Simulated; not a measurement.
# Charge state −1 of O_N in AlN (F-43m), part 2 of 2

How does the lattice of AlN (F-43m) respond to O_N at charge −1, and which states lie at the filling edge? The model is a cell of 54 host atoms with 1 N taken out and 1 O put in.

Plane-wave PAW DFT, r2SCAN; relaxation and single points of a defect supercell at fixed charge in a uniform background.

So far: The structure; Relaxing the atoms, r2SCAN.

### Step 3. Single point on the relaxed structure

Level of this step: plane-wave PAW DFT, r2SCAN; single point of a charged defect supercell on the structure relaxed with r2SCAN; PAW set soft_1.

The relaxed structure is kept and the sampling changed to a 2×2×2 shifted mesh. This run also reports how far each state near the gap is spread.

The sampling is now a 2×2×2 shifted mesh.

File qm1.point/input.yaml:

```yaml
crystal:
  checkpoint: "../qm1.relax.run"
  host: checkpoint
total_charge: -1
basis:
  ecutwfc: 500
  xc_grid: 2
hamiltonian:
  xc: r2scan
  pseudopotentials: { kind: paw, paw: { folder: soft_1 } }
kpoints:
  mp_grid: { grid: [2, 2, 2], shift: [0.5, 0.5, 0.5] }
scf:
  occupations: { method: fermi_dirac, width: 0.01 }
  max_iter: 80
output:
  forces: true
  eigenvalues: true
  charged_corrections:
    epsilon: 4.64
    static_epsilon: 8.51
    defect_position: [0.416667, 0.416667, 0.416667]
  eigenstates: { localisation: true }
  populations: true
  band_densities: [{ bands: [v1, v1] }, { bands: [c1, c1] }]
  write_density: true
  write_potential: true
  volumetric_format: npy
checkpoint:
  read: "../qm1.relax.run"
  write: "../qm1.point.run"
  compress: false
  write_wavefunctions: false
  write_every: 100000
```

Run with:

```
$ dft run input.yaml --threads 4 --pin off --max-ram 7536MiB --backend cpu --events-out ev --progress --plain --runs-dir out
```

Numbers of over 12 decimals in the logs are rounded to 6 here.

Log:

```text
[...]
crystal.checkpoint: the structure is that of <dir>, a `relax` run, at its step 7: its result, under r2scan at a charge of -1 e; 54 atoms read, 0 with a starting moment; crystal.structure_sha256 for this input is
[...]
Crystal: 54 atoms, lattice volume = 563.102 Å³
Basis set: ecut = 500 eV, 14331 PW (Γ), exchange–correlation on 144×144×144 points (8 copies of the dense FFT grid, shifted against one another)
Bands: 163, of which v1, the nominal top of the filled ones, is band 109 counted from 1 (108 counted from 0)
Symmetry: 1 space group operations
[...]
k-points: 4 of 8 (time reversal used)
[...]
Stability of the state it starts from, as read at its close in the unpolarized treatment: not read negative (Ritz values of 1 − χ₀K, real part plus size of imaginary part, from 0.89 to 1.8, by its mixing steps under no symmetry)
[...]
SCF iter   9: F=-25238.172062 eV  HF=-25238.172062 eV  |F-HF|=1.08e-9  |Δ(HF+E_count)|=  5.89e-10  Δρ=7.85e-7  dr2=3.26e-9  dr2_τ=2.41e-10  ethr=4.59e-11  ⟨swp⟩=7.0  Hψ=3046  notcnv=0
SCF 1 converged in 9 iterations: F = -25238.172062 eV  dr2 = 3.26e-9
[...]
SCF converged after 9 iterations
Free energy (F): -25238.172062 eV
[...]
Internal energy: -25238.172062 eV  (E = F + TS)
E sigma→0 (E₀):  -25238.172062 eV
Fermi energy:    11.538717 eV
[...]
--- Forces (eV/Å), atoms counted from 1 ---
  atom   1  Al     0.26970916     0.26937872     0.27458956
  atom   2  N     -0.05060364    -0.05256110    -0.05228356
  [... 13 atoms left out ...]
  atom  16  N     -0.24990073     0.17942550    -0.05424961
  [... 9 atoms left out ...]
  atom  26  N      0.23493132     0.23487232    -0.14447959
  atom  27  Al    -0.12344285    -0.11802666    -0.12252821
  atom  28  O      0.05005022     0.03069914     0.02722153
  atom  29  Al     0.25946323     0.27467051    -0.22107352
  [... 2 atoms left out ...]
  atom  32  N     -0.05867985     0.16768026    -0.24375563
  atom  33  Al     0.24951716    -0.20745835     0.27918361
  [... 6 atoms left out ...]
  atom  40  N      0.17029130    -0.24225486    -0.05414038
  [... 3 atoms left out ...]
  atom  44  N      0.16060410    -0.05890673    -0.23869740
  atom  45  Al    -0.20131754     0.25666813     0.27010535
  [... 9 atoms left out ...]
  max |Σ_I F_I| component: 2.54e-2 eV/Å
--- Charged-cell corrections in eV (Makov–Payne, q = -1.000 e, ε = 4.640 of the electrons, 8.510 with the ions) ---
[...]
E_corr1          = +0.542727  (monopole, q²α_M/2εL)
  F Makov-Payne    = n/a  (the rows are of the electrons' constant alone; dft place-levels tells what screens the charge)
[...]
--- Band table (eV) ---
[...]
[... further k-points left out ...]
--- Löwdin populations: 54 sites ---
  site symbol       q [e]
     0     Al      1.9276
     1      N      6.0476
  [... 13 atoms left out ...]
    15      N      6.0524
  [... 9 atoms left out ...]
    25      N      6.0522
    26     Al      1.9117
    27      O      6.8062
    28     Al      1.9082
  [... 2 atoms left out ...]
    31      N      6.0521
    32     Al      1.9080
  [... 6 atoms left out ...]
    39      N      6.0524
  [... 3 atoms left out ...]
    43      N      6.0522
    44     Al      1.9074
  [... 9 atoms left out ...]
  spilling = 0.008936 (of n_electrons = 218.000000)
--- Band densities, each state counted as filled ---
  window                                       electrons  max residual (eV)  cut levels
  bands: [v1, v1]                               2.000000             2.1e-9           0
  bands: [c1, c1]                               2.000000             3.7e-4           0
```

It took 57 s on 4 threads of Arm Neoverse V1, shared host; peak memory 2.5 GiB; 3.6 min of CPU time.

Under r2SCAN at a 2×2×2 shifted mesh the largest force component on this structure is 0.35 eV/Å, so it isn't at rest in these settings.

From eigenstates.tsv, first k-point; energies on the run's zero. The participation number counts the atoms that a state is spread over, of 54; bands count from 0.

| spin | band | energy (eV) | occupation | participation | largest share on | share |
| --- | --- | --- | --- | --- | --- | --- |
| both | 103 | 6.311 | 2.00 | 27.6 | N2 | 0.08 |
| both | 104 | 6.386 | 2.00 | 30.1 | N52 | 0.06 |
| both | 105 | 6.387 | 2.00 | 30.0 | N36 | 0.06 |
| both | 106 | 6.614 | 2.00 | 28.4 | N4 | 0.06 |
| both | 107 | 6.615 | 2.00 | 28.4 | N20 | 0.06 |
| both | 108 | 11.315 | 2.00 | 37.4 | O28 | 0.07 |
| both | 109 | 11.776 | 0.00 | 49.8 | Al33 | 0.03 |
| both | 110 | 11.780 | 0.00 | 49.9 | Al29 | 0.03 |
| both | 111 | 11.802 | 0.00 | 51.0 | N20 | 0.03 |
| both | 112 | 12.299 | 0.00 | 49.5 | Al29 | 0.03 |
| both | 113 | 12.564 | 0.00 | 49.9 | Al45 | 0.03 |

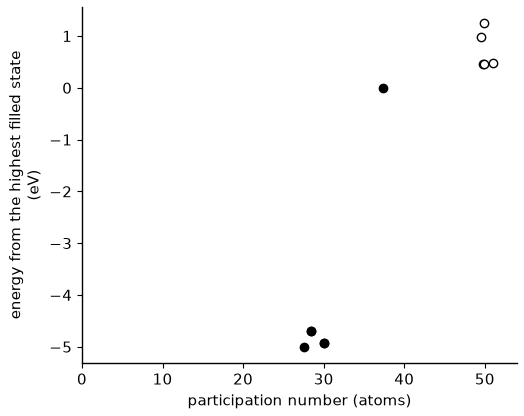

States next to the filling edge at the first k-point: energy against spread. Filled marks are occupied, open marks empty.

Under r2SCAN at the first k-point of a 2×2×2 shifted mesh, the highest filled state is spread over 37 of 54 atoms, and the lowest empty one, 0.46 eV above it, is spread over 50 of 54 atoms.

Löwdin populations of the atoms near the centre, and their excess over far atoms of the same element, which can also hold differences between inequivalent host sites (the log counts sites from 0):

| atom | distance from the centre (Å) | electrons | excess |
| --- | --- | --- | --- |
| O28 | 0.02 | 6.806 | - |
| Al45 | 1.93 | 1.907 | -0.016 |
| Al33 | 1.93 | 1.908 | -0.015 |
| Al29 | 1.94 | 1.908 | -0.015 |
| Al27 | 1.96 | 1.912 | -0.011 |
| N44 | 3.08 | 6.052 | -0.001 |
| N32 | 3.08 | 6.052 | -0.001 |
| N40 | 3.09 | 6.052 | -0.001 |

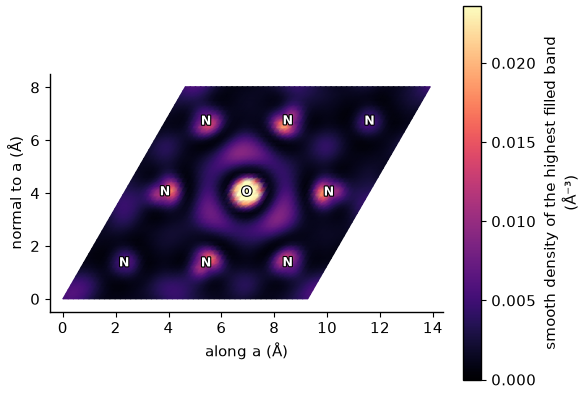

Smooth density of the highest filled band in the ac plane at fractional y = 0.417, through the centre, with atoms of N and O within 0.45 Å of it.

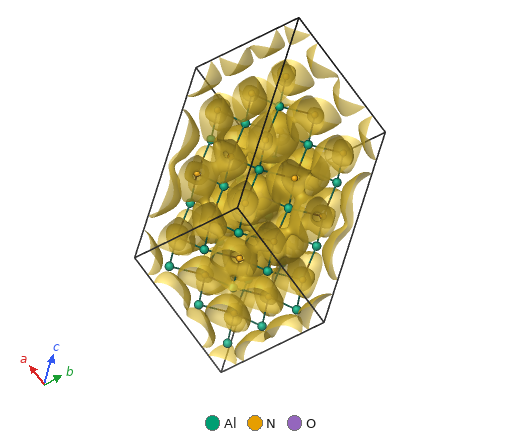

Surface of smooth density of the highest filled band = 0.0038 Å⁻³, which holds about 70 % of the integral of its size.

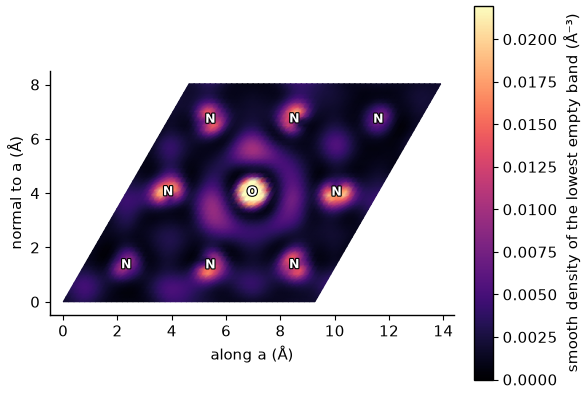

Smooth density of the lowest empty band in the ac plane at fractional y = 0.417, through the centre, with atoms of N and O within 0.45 Å of it.

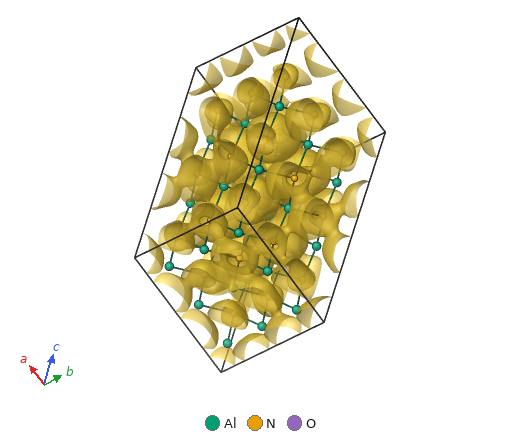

Surface of smooth density of the lowest empty band = 0.0037 Å⁻³, which holds about 70 % of the integral of its size.

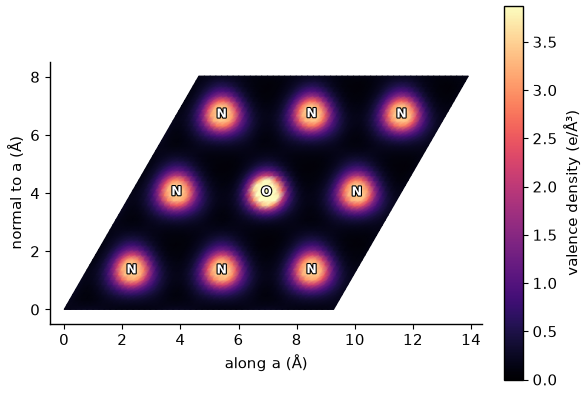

Valence density in the ac plane at fractional y = 0.417, through the centre, with atoms of N and O within 0.45 Å of it. It is the smooth field of the valence electrons, not physical close to the nuclei.

From the caveats of place-levels on the r2SCAN run of this state at a 2×2×2 shifted mesh, each cut to its opening words:

- charge −1: how wide its charge is, is not read beside other atoms or cores, and a band state would take no correction
- charge −1: a band-filling correction moves a carrier to the host's band edge, which changes its energy by -0.541 eV
- charge −1: its alignment with the host at atomic sites is doubtful: the mean over the far sites moves by -0.1214 eV from their farther parts to their nearer, more than [...]
- charge −1: the host's ions (past the first shell or, of a walk that freed a part, those that it held) aren't shown at rest: they stand up to 0.031 Å off their sites, 0.20 [...]
- charge −1: its displacements don't fall off away from the defect: farther atoms stand 0.026 Å off the host's places

### Step 4. Outcome

```
charge                                                                 : −1
total moment                                                           : none, the run has no spin polarisation
energy gained in the first finished relaxation of this state as set up : 1.27 eV, from the randomly displaced start
largest displacement from the ideal sites                              : 0.07 Å
neighbours of O28                                                      : Al 1.94, Al 1.94, Al 1.94, Al 1.95, N 3.08, N 3.09, N 3.09, N 3.09, N 3.09, N 3.09, N 3.09, N 3.09, N 3.09, N 3.11 Å
move of O28 off its site                                               : 0.01 Å
highest filled state at the first k-point                              : spread over 37 of 54 atoms
lowest empty state at the first k-point                                : 0.46 eV above it, spread over 50 of 54 atoms
```

What this shows: At charge −1 the cell relaxes by 1.27 eV from its start (a figure that depends in part on that start) in its first finished relaxation; after the last one (r2SCAN) atoms stand up to 0.07 Å from the ideal sites; at the first k-point the highest filled state is spread over 37 of 54 atoms and the lowest empty one lies 0.46 eV above it. place-levels (r2SCAN) holds charge −1 at 0 μB (lowest) and 2 μB (0.48 eV over the lowest), and puts (0/−1) at 3.92 eV (with band filling) (no change of the lowest state) above the valence top, with a gap of 3.92 eV. The energy fell by 1.271 eV from the randomly displaced start; against the sites as typed, Al27 ends farthest off, by 0.07 Å, once the mean shift is taken out. Against a neutral run at the same places, place-levels reads the difference in charge as wide (2.62 Å where it is widest against the cell, wide from 1.31 Å); the carrier so read can be that of either run. Under r2SCAN at a 2×2×2 shifted mesh, the place-levels run that reads this state adds a band-filling term of -0.54 eV, which it does where it finds carriers beyond a band edge of the host. Limits: r2SCAN makes the gap too small and tends to spread out bound carriers; force components of up to 0.35 eV/Å remain in a run at the final settings.

[Logs are printed without paths, hosts, clocks, repeated set-up lines and the standing remarks that a program may print on its own settings, such as how far it seeks lower states.]

[Hosts, paths, dates, database ids (printed as entryN), source tags and the programs' standing remarks are cut or masked in the printed files.]

[A defect's name tells the site on which it was built; relaxed atoms can leave that site.]

[For some hosts the program warned that the k-mesh of the response run may be too coarse for force constants and the static dielectric constant; such warnings are not shown here.]
